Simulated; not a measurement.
# AlInSb2: rattled cells

This session takes AlInSb2 and sets out to see what random moves of the atoms cost.

Program: an electronic-structure code. Level of theory: DFT r2SCAN, scalar-relativistic, plane waves, PAW. These are calculated values, not measurements.

### 1 The starting structure

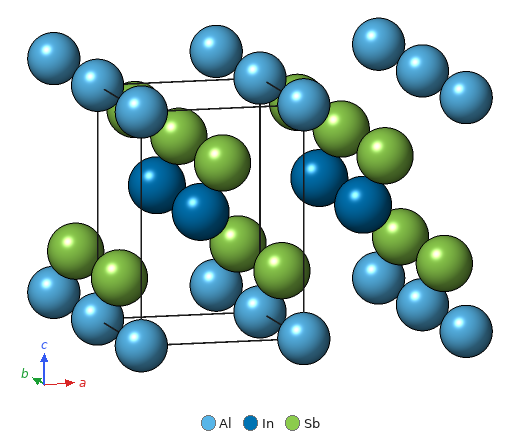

Start, viewed slightly off an axis; aluminium blue, indium blue, antimony green. 2×2×1 cells are drawn. Atoms on the faces are drawn again on the opposite ones.

Coordinates:

```cif
data_structure
_symmetry_space_group_name_H-M 'P-4m2'
_symmetry_Int_Tables_number 115
_cell_length_a 4.5062
_cell_length_b 4.5062
_cell_length_c 6.3488
_cell_angle_alpha 90.000
_cell_angle_beta 90.000
_cell_angle_gamma 90.000
_cell_volume 128.92
loop_
_atom_site_label
_atom_site_type_symbol
_atom_site_symmetry_multiplicity
_atom_site_Wyckoff_symbol
_atom_site_fract_x
_atom_site_fract_y
_atom_site_fract_z
_atom_site_occupancy
Al1 Al 1 a 0.00000 0.00000 0.00000 1
In1 In 1 c 0.50000 0.50000 0.50000 1
Sb1 Sb 2 g 0.00000 0.50000 0.23337 1
```

It goes back to an entry of the Materials Project, which need not be the stable form.

The cell is taken as given, not relaxed at this level.

### 2 The reference cell

Reference values: F = -19151.4705 eV; pressure -0.11 GPa; largest force 0.022 eV/Å; gap on the mesh 0.94 eV. It was computed beforehand with the settings of the runs below.

### 3 Next: rattled cells

All atoms are moved at random with no net shift, in some cells together with a random strain.

### 4 rms move = 0.048 Å

Input file input.yaml:

```yaml
crystal:
  lattice:
    - [4.8621257587, -0.0283991364, -0.2249732945]
    - [-0.0283991364, 4.6983479034, 0.0238681103]
    - [-0.3169691863, 0.033628238, 6.5327679239]
  atoms:
    - { symbol: Al, position: [0.0124365444, -0.0008052978, -0.0065587314] }
    - { symbol: In, position: [0.498024908, 0.4956540482, 0.5037362527] }
    - { symbol: Sb, position: [-0.0019238979, 0.5074734143, 0.2368631024] }
    - { symbol: Sb, position: [0.4914624455, -0.0023221647, 0.7659593763] }
basis:
  ecutwfc: 500
kpoints:
  mp_grid: { grid: [6, 6, 4] }
hamiltonian:
  xc: r2scan
scf:
  occupations: { method: gaussian, width: 0.05 }
output:
  forces: true
  stress: true
  eigenvalues: true
  write_density: true
  write_potential: true
  elf: true
  volumetric_format: npy
```

Run with:

```
$ dft run input.yaml --threads 1 --pin off --max-ram 2560MiB --backend cpu --events-out ev --progress --plain --runs-dir out
```

Standard output, cut to the lines that bear on the results:

```text
Warning: RAYON_NUM_THREADS=1 ignored (pool sized by the plan → 1); use --threads N
[...]
Pseudopotentials: kind: paw
Pseudopotential: Al, paw, valence charge 3, recommended cutoff 500 eV (meta_gga), Al.paw
Pseudopotential: In, paw, valence charge 13, recommended cutoff 500 eV (meta_gga), In.paw
Pseudopotential: Sb, paw, valence charge 15, recommended cutoff 500 eV (meta_gga), Sb.paw
Functional definition: r2SCAN
[...]
Crystal: 4 atoms, lattice volume = 148.890 Å³
Basis set: ecut = 500 eV, 3795 PW (Γ), exchange–correlation on 144×144×192 points (64 copies of the dense FFT grid, shifted against one another)
Bands: 28, of which v1, the nominal top of the filled ones, is band 23 counted from 1 (22 counted from 0)
Symmetry: 1 space group operations
Space group: P1 (ITA 1), of the structure as read, at distance tolerance 5.3e-5 Å
k-points: 76 of 144 (time reversal used)
[...]
SCF iter   1: F=—  HF=-19150.917861 eV  |F-HF|=—  |Δ(HF+E_count)|=         —  Δρ=5.04e-3  dr2=3.12e-2  dr2_τ=7.34e-3  ethr=1.77e-3  ⟨swp⟩=7.7  Hψ=10610  notcnv=0
[...]
SCF iter   7: F=-19150.924689 eV  HF=-19150.924689 eV  |F-HF|=4.44e-9  |Δ(HF+E_count)|=   1.36e-7  Δρ=2.68e-6  dr2=1.17e-8  dr2_τ=7.78e-10  ethr=2.17e-10  ⟨swp⟩=15.0  Hψ=16584  notcnv=0
[...]
SCF converged after 7 iterations
Free energy (F): -19150.924689 eV
[...]
E sigma→0 (E₀):  -19150.924666 eV
Entropy (-TS):   -0.000046 eV (-0.011 meV/atom)
Fermi energy:    4.968732 eV
[...]
--- Forces (eV/Å), atoms counted from 1 ---
  atom   1  Al    -0.22982317     0.17612969     0.29525842
  atom   2  In     0.16970681     0.11827486    -0.13906946
  atom   3  Sb    -0.16910083    -0.22418262    -0.22768336
  atom   4  Sb     0.22919415    -0.07022248     0.07150818
[...]
--- Stress (GPa, compression-positive) ---
       -6.073311       0.195385       2.586808
        0.195385      -4.385545      -0.464633
        2.586809      -0.464634      -3.948909
  P = ⅓ Tr σ = -4.8026 GPa (-48.026 kbar)
--- Band table (eV; the first three rows and the last of 76) ---
  k-point 0: bands = ["-24.1582", "-24.1550", "-24.1392", "-24.1333", "-24.1303", "-24.0734", "-24.0661", "-24.0531", "-24.0481", "-24.0446", "-9.9818", "-9.9381", "-9.9332", "-9.8961", "-9.8905", "-5.3668", "-3.7346", "-0.3271", "2.6924", "2.9654", "4.3839", "4.8644", "4.8938", "5.0424", [...]
[...]
```

Wall time 99 s (1 thread of AMD EPYC (Zen 3), shared host); peak memory 0.77 GiB.

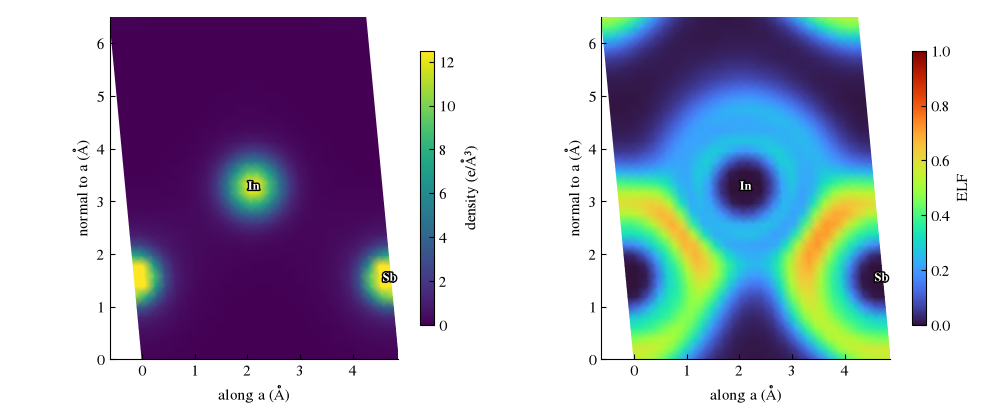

Density (left) and ELF (right) in a lattice plane of the grid's cell (edges 4.87 and 6.54 Å, at 0.496 of the third edge), which holds In and Sb. Only atoms in the plane are labelled; the density scale stops at 12.49 e/Å³. Both are smooth fields of the valence electrons: close to the nuclei they are not physical.

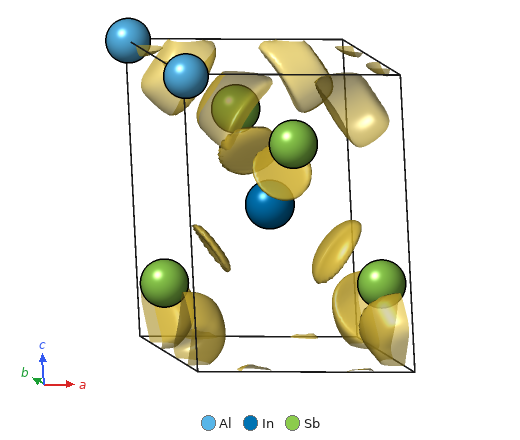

Surface of ELF = 0.66, drawn in one cell.

The highest ELF values outside the cores: 0.92 on the Al–Sb line, 1.0 Å from Al; 0.72 on the Sb–In line, 1.4 Å from Sb.

### 5 Point rms move = 0.167 Å

Input file input.yaml:

```yaml
crystal:
  lattice:
    - [4.4701026097, 0.0010438022, -0.0127789303]
    - [0.0010438022, 4.4784595339, 0.0073663647]
    - [-0.0180044799, 0.0103786125, 6.270789794]
  atoms:
    - { symbol: Al, position: [-0.0169669214, -0.0077220675, -0.0071927945] }
    - { symbol: In, position: [0.521914641, 0.5504378179, 0.5020041825] }
    - { symbol: Sb, position: [-0.0238765453, 0.4860340468, 0.2321470273] }
    - { symbol: Sb, position: [0.5189288258, -0.0287497972, 0.7730415847] }
basis:
  ecutwfc: 500
kpoints:
  mp_grid: { grid: [6, 6, 4] }
hamiltonian:
  xc: r2scan
scf:
  occupations: { method: gaussian, width: 0.05 }
output:
  forces: true
  stress: true
  eigenvalues: true
```

Run with:

```
$ dft run input.yaml --threads 1 --pin off --max-ram 2560MiB --backend cpu --events-out ev --progress --plain --runs-dir out
```

Standard output, cut to the lines that bear on the results:

```text
[...]
SCF converged after 6 iterations
Free energy (F): -19150.770593 eV
[...]
E sigma→0 (E₀):  -19150.770593 eV
Fermi energy:    7.390182 eV
[...]
--- Forces (eV/Å), atoms counted from 1 ---
  atom   1  Al     1.36710997    -0.30682757     0.80107466
  atom   2  In    -1.17419409    -2.34072971    -0.88064996
  atom   3  Sb     1.38344022     0.21355735    -0.22508646
  atom   4  Sb    -1.57636233     2.43398653     0.30466403
[...]
--- Stress (GPa, compression-positive) ---
        2.782688      -0.390935       0.247803
       -0.390935       2.258488       4.069761
        0.247808       4.069772       4.559976
  P = ⅓ Tr σ = 3.2004 GPa (32.004 kbar)
--- Band table (eV; the first three rows and the last of 76) ---
  k-point 0: bands = ["-22.5025", "-22.4667", "-22.4268", "-22.3909", "-22.3843", "-22.3738", "-22.3515", "-22.3325", "-22.3158", "-22.3069", "-8.5422", "-8.4591", "-8.3769", "-8.3465", "-8.3242", "-4.4924", "-2.3545", "0.7432", "4.1884", "4.3659", "6.1746", "6.7139", "7.0928", "7.8589", [...]
[...]
```

Wall time 66 s (1 thread of AMD EPYC (Zen 3), shared host); peak memory 0.74 GiB.

### 6 rms move = 0.253 Å

Input file input.yaml:

```yaml
crystal:
  lattice:
    - [4.50616554, 0.0, 0.0]
    - [0.0, 4.50616554, 0.0]
    - [0.0, 0.0, 6.34882299]
  atoms:
    - { symbol: Al, position: [-0.0697851913, -0.0324216958, -0.0192137219] }
    - { symbol: In, position: [0.5348420472, 0.5115518793, 0.525398971] }
    - { symbol: Sb, position: [0.0381297563, 0.4889879502, 0.2175256682] }
    - { symbol: Sb, position: [0.4968133878, 0.0318818663, 0.7762890827] }
basis:
  ecutwfc: 500
kpoints:
  mp_grid: { grid: [6, 6, 4] }
hamiltonian:
  xc: r2scan
scf:
  occupations: { method: gaussian, width: 0.05 }
output:
  forces: true
  stress: true
  eigenvalues: true
  write_density: true
  write_potential: true
  elf: true
  volumetric_format: npy
```

Run with:

```
$ dft run input.yaml --threads 1 --pin off --max-ram 2560MiB --backend cpu --events-out ev --progress --plain --runs-dir out
```

Standard output, cut to the lines that bear on the results:

```text
Warning: RAYON_NUM_THREADS=1 ignored (pool sized by the plan → 1); use --threads N
[...]
Pseudopotentials: kind: paw
Pseudopotential: Al, paw, valence charge 3, recommended cutoff 500 eV (meta_gga), Al.paw
Pseudopotential: In, paw, valence charge 13, recommended cutoff 500 eV (meta_gga), In.paw
Pseudopotential: Sb, paw, valence charge 15, recommended cutoff 500 eV (meta_gga), Sb.paw
Functional definition: r2SCAN
[...]
Crystal: 4 atoms, lattice volume = 128.916 Å³
Basis set: ecut = 500 eV, 3299 PW (Γ), exchange–correlation on 144×144×192 points (64 copies of the dense FFT grid, shifted against one another)
Bands: 28, of which v1, the nominal top of the filled ones, is band 23 counted from 1 (22 counted from 0)
Symmetry: 1 space group operations
Space group: P1 (ITA 1), of the structure as read, at distance tolerance 5.1e-5 Å
k-points: 76 of 144 (time reversal used)
[...]
SCF iter   1: F=—  HF=-19150.633755 eV  |F-HF|=—  |Δ(HF+E_count)|=         —  Δρ=5.26e-3  dr2=3.26e-2  dr2_τ=1.32e-2  ethr=1.77e-3  ⟨swp⟩=7.7  Hψ=10579  notcnv=0
[...]
SCF iter   7: F=-19150.653089 eV  HF=-19150.653089 eV  |F-HF|=1.51e-9  |Δ(HF+E_count)|=   9.31e-8  Δρ=2.40e-6  dr2=1.22e-8  dr2_τ=2.60e-10  ethr=2.17e-10  ⟨swp⟩=15.2  Hψ=16082  notcnv=0
[...]
SCF converged after 7 iterations
Free energy (F): -19150.653089 eV
[...]
E sigma→0 (E₀):  -19150.653088 eV
Entropy (-TS):   -0.000001 eV (-0.000 meV/atom)
Fermi energy:    6.858790 eV
[...]
--- Forces (eV/Å), atoms counted from 1 ---
  atom   1  Al     3.13819764     0.27743971     2.13995338
  atom   2  In     0.31592924     0.72826294    -1.61804391
  atom   3  Sb    -0.55338933    -0.34177451     0.63557269
  atom   4  Sb    -2.90072972    -0.66392931    -1.15747558
[...]
--- Stress (GPa, compression-positive) ---
        2.533510      -0.858820       3.685516
       -0.858808       0.675493      -2.171205
        3.685534      -2.171210       0.868902
  P = ⅓ Tr σ = 1.3593 GPa (13.593 kbar)
--- Band table (eV; the first three rows and the last of 76) ---
[... band rows left out ...]
[...]
```

Wall time 87 s (1 thread of AMD EPYC (Zen 3), shared host); peak memory 0.73 GiB.

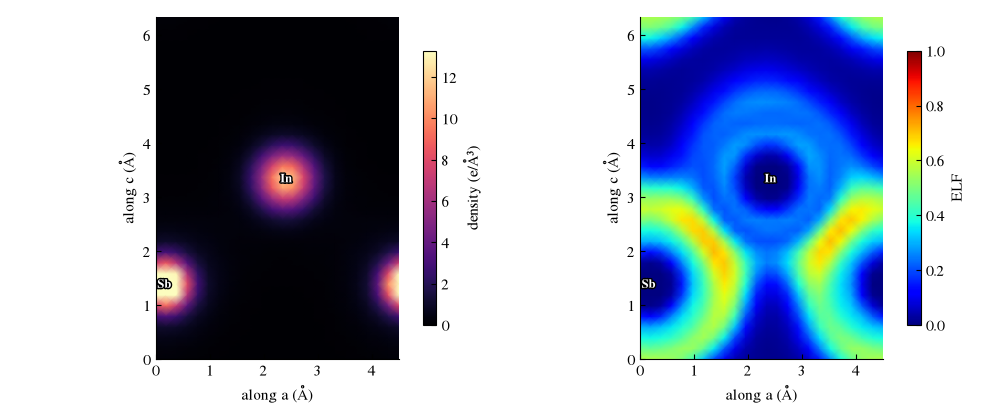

Density (left) and ELF (right) in a lattice plane of the grid's cell (edges 4.51 and 6.35 Å, at 0.489 of the third edge), which holds In and Sb. Only atoms in the plane are labelled; the density scale stops at 13.28 e/Å³. Both are smooth fields of the valence electrons: close to the nuclei they are not physical.

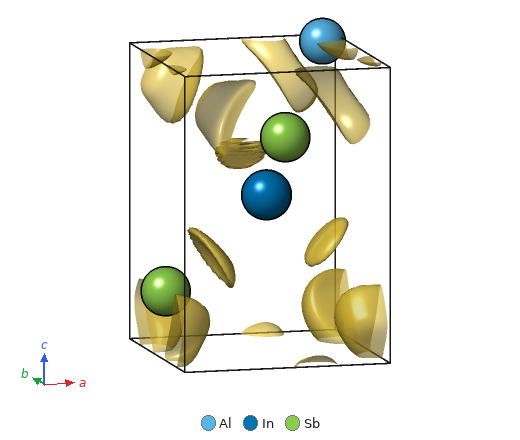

Surface of ELF = 0.66, drawn in one cell.

Maxima of ELF outside the ion cores: 0.92 on the Al–Sb line, 1.1 Å from Al; 0.72 on the Sb–In line, 1.4 Å from Sb; 0.65 beside Sb, off the lines to its neighbours, 1.3 Å from Sb.

### 7 rms move = 0.130 Å

Input file input.yaml:

```yaml
crystal:
  lattice:
    - [4.5192121757, -0.038634872, 0.0151668008]
    - [-0.038634872, 4.4531779626, -0.0437853795]
    - [0.0213687963, -0.0616900603, 6.436660848]
  atoms:
    - { symbol: Al, position: [0.0155977446, 0.0247788272, 0.0055924618] }
    - { symbol: In, position: [0.4910421831, 0.4992054914, 0.489655168] }
    - { symbol: Sb, position: [0.0159061105, 0.4652721247, 0.2329722777] }
    - { symbol: Sb, position: [0.4774539618, 0.0107435567, 0.7717800926] }
basis:
  ecutwfc: 500
kpoints:
  mp_grid: { grid: [6, 6, 4] }
hamiltonian:
  xc: r2scan
scf:
  occupations: { method: gaussian, width: 0.05 }
output:
  forces: true
  stress: true
  eigenvalues: true
```

Run with:

```
$ dft run input.yaml --threads 1 --pin off --max-ram 2560MiB --backend cpu --events-out ev --progress --plain --runs-dir out
```

Standard output, cut to the lines that bear on the results:

```text
Warning: RAYON_NUM_THREADS=1 ignored (pool sized by the plan → 1); use --threads N
[...]
Pseudopotentials: kind: paw
Pseudopotential: Al, paw, valence charge 3, recommended cutoff 500 eV (meta_gga), Al.paw
Pseudopotential: In, paw, valence charge 13, recommended cutoff 500 eV (meta_gga), In.paw
Pseudopotential: Sb, paw, valence charge 15, recommended cutoff 500 eV (meta_gga), Sb.paw
Functional definition: r2SCAN
[...]
Crystal: 4 atoms, lattice volume = 129.514 Å³
Basis set: ecut = 500 eV, 3293 PW (Γ), exchange–correlation on 144×144×192 points (64 copies of the dense FFT grid, shifted against one another)
Bands: 28, of which v1, the nominal top of the filled ones, is band 23 counted from 1 (22 counted from 0)
Symmetry: 1 space group operations
Space group: P1 (ITA 1), of the structure as read, at distance tolerance 5.1e-5 Å
k-points: 76 of 144 (time reversal used)
[...]
SCF iter   1: F=—  HF=-19150.936965 eV  |F-HF|=—  |Δ(HF+E_count)|=         —  Δρ=5.13e-3  dr2=2.62e-2  dr2_τ=1.34e-2  ethr=1.77e-3  ⟨swp⟩=7.9  Hψ=10779  notcnv=0
[...]
SCF iter   7: F=-19150.956791 eV  HF=-19150.956791 eV  |F-HF|=2.10e-9  |Δ(HF+E_count)|=   7.86e-8  Δρ=2.06e-6  dr2=8.37e-9  dr2_τ=3.05e-10  ethr=2.17e-10  ⟨swp⟩=7.0  Hψ=8960  notcnv=0
[...]
SCF converged after 7 iterations
Free energy (F): -19150.956791 eV
[...]
E sigma→0 (E₀):  -19150.956791 eV
Fermi energy:    6.841321 eV
[...]
--- Forces (eV/Å), atoms counted from 1 ---
  atom   1  Al    -1.05548870    -2.25376634    -0.93769499
  atom   2  In     0.62709920     0.03624789     0.69421968
  atom   3  Sb    -0.80910002     2.39236031     0.73017034
  atom   4  Sb     1.23748083    -0.17485331    -0.48670202
[...]
--- Stress (GPa, compression-positive) ---
        0.341517       0.330371      -0.458377
        0.330368       2.023626       3.408269
       -0.458386       3.408262       1.189327
  P = ⅓ Tr σ = 1.1848 GPa (11.848 kbar)
--- Band table (eV; the first three rows and the last of 76) ---
[... band rows left out ...]
[...]
```

Wall time 60 s (1 thread of AMD EPYC (Zen 3), shared host); peak memory 0.74 GiB.

### 8 At rms move = 0.041 Å

Input file input.yaml:

```yaml
crystal:
  lattice:
    - [4.4477880664, 0.1057991635, -0.0456048078]
    - [0.1057991635, 4.4614900163, 0.0341465251]
    - [-0.0642534877, 0.0481096936, 6.4199386737]
  atoms:
    - { symbol: Al, position: [-3.48973e-05, -0.0043127032, -0.0052050345] }
    - { symbol: In, position: [0.4909809638, 0.4963357617, 0.5004527364] }
    - { symbol: Sb, position: [0.0002134325, 0.5029236559, 0.2383544014] }
    - { symbol: Sb, position: [0.508840501, 0.0050532855, 0.7663978967] }
basis:
  ecutwfc: 500
kpoints:
  mp_grid: { grid: [6, 6, 4] }
hamiltonian:
  xc: r2scan
scf:
  occupations: { method: gaussian, width: 0.05 }
output:
  forces: true
  stress: true
  eigenvalues: true
```

Run with:

```
$ dft run input.yaml --threads 1 --pin off --max-ram 2560MiB --backend cpu --events-out ev --progress --plain --runs-dir out
```

Standard output, cut to the lines that bear on the results:

```text
Warning: RAYON_NUM_THREADS=1 ignored (pool sized by the plan → 1); use --threads N
[...]
Pseudopotentials: kind: paw
Pseudopotential: Al, paw, valence charge 3, recommended cutoff 500 eV (meta_gga), Al.paw
Pseudopotential: In, paw, valence charge 13, recommended cutoff 500 eV (meta_gga), In.paw
Pseudopotential: Sb, paw, valence charge 15, recommended cutoff 500 eV (meta_gga), Sb.paw
Functional definition: r2SCAN
[...]
Crystal: 4 atoms, lattice volume = 127.303 Å³
Basis set: ecut = 500 eV, 3219 PW (Γ), exchange–correlation on 144×144×192 points (64 copies of the dense FFT grid, shifted against one another)
Bands: 28, of which v1, the nominal top of the filled ones, is band 23 counted from 1 (22 counted from 0)
Symmetry: 1 space group operations
Space group: P1 (ITA 1), of the structure as read, at distance tolerance 5.0e-5 Å
k-points: 76 of 144 (time reversal used)
[...]
SCF iter   1: F=—  HF=-19151.352697 eV  |F-HF|=—  |Δ(HF+E_count)|=         —  Δρ=5.03e-3  dr2=2.41e-2  dr2_τ=1.31e-2  ethr=1.77e-3  ⟨swp⟩=8.0  Hψ=10776  notcnv=0
[...]
SCF iter   6: F=-19151.374464 eV  HF=-19151.374464 eV  |F-HF|=4.37e-8  |Δ(HF+E_count)|=   7.42e-7  Δρ=7.95e-6  dr2=7.10e-8  dr2_τ=1.87e-9  ethr=2.17e-10  ⟨swp⟩=5.8  Hψ=10517  notcnv=0
[...]
SCF converged after 6 iterations
Free energy (F): -19151.374464 eV
[...]
E sigma→0 (E₀):  -19151.374464 eV
Fermi energy:    7.139508 eV
[...]
--- Forces (eV/Å), atoms counted from 1 ---
  atom   1  Al     0.49004416     0.30312781     0.45577126
  atom   2  In     0.49532425     0.41010068     0.07779022
  atom   3  Sb    -0.46665805    -0.28244922    -0.45919403
  atom   4  Sb    -0.51872246    -0.43078501    -0.07436753
[...]
--- Stress (GPa, compression-positive) ---
        1.711707      -0.865976       2.021657
       -0.865975       0.197488      -1.439219
        2.021666      -1.439223       0.403351
  P = ⅓ Tr σ = 0.7708 GPa (7.708 kbar)
--- Band table (eV; the first three rows and the last of 76) ---
[... band rows left out ...]
[...]
```

Wall time 61 s (1 thread of AMD EPYC (Zen 3), shared host); peak memory 0.74 GiB.

### 9 The scan collected

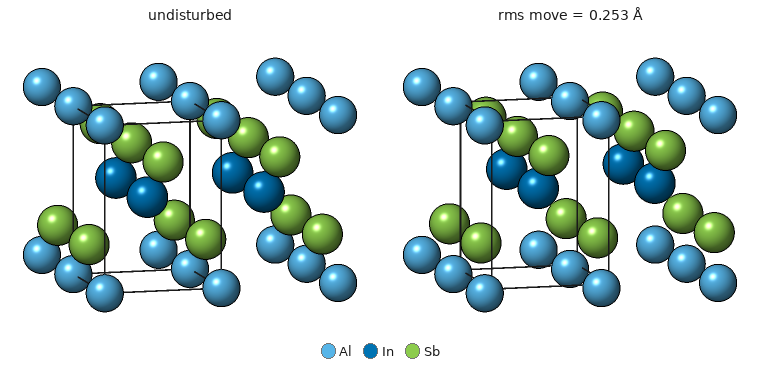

The undisturbed cell and the costliest point of the scan, at one scale, with neighbouring cells.

All points in order; energies are free energies above the reference cell:

```tsv
rms move (Å)	ΔE (meV/atom)	largest force (eV/Å)	shortest distance (Å)	pressure (GPa)	gap on the mesh (eV)
0.000	0.0	0.02	2.70	-0.1	0.94
0.041	24.0	0.73	2.60	0.8	0.82
0.048	136.4	0.41	2.80	-4.8	0.15
0.130	128.4	2.66	2.42	1.2	0.76
0.167	175.0	2.92	2.49	3.2	0.59
0.253	204.3	3.81	2.36	1.4	0.24
```

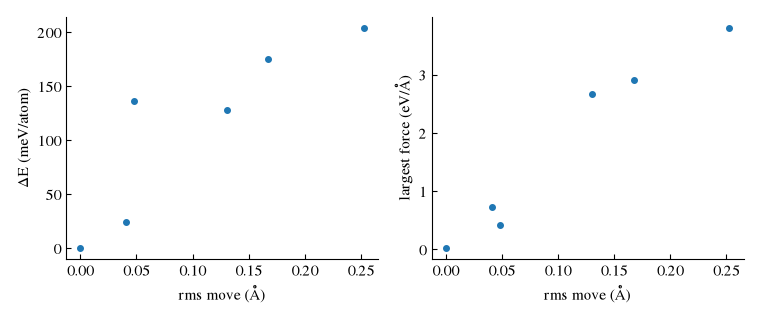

ΔE and largest force along the scan.

### 10 Summary of results

```
      quantity                                     value
costliest cell  204.3 meV/atom at an rms move of 0.253 Å
```

In words: The cost runs from 24.0 to 204.3 meV/atom. Energy over the square of the rms move lies between 3.2 and 59.2 eV/Å² per atom; a harmonic solid under isotropic random moves would keep it roughly constant, while strain and close contacts change it. The gap on the mesh stays between 0.15 and 0.94 eV. Spin-orbit coupling is left out, which matters for the bands of Sb.
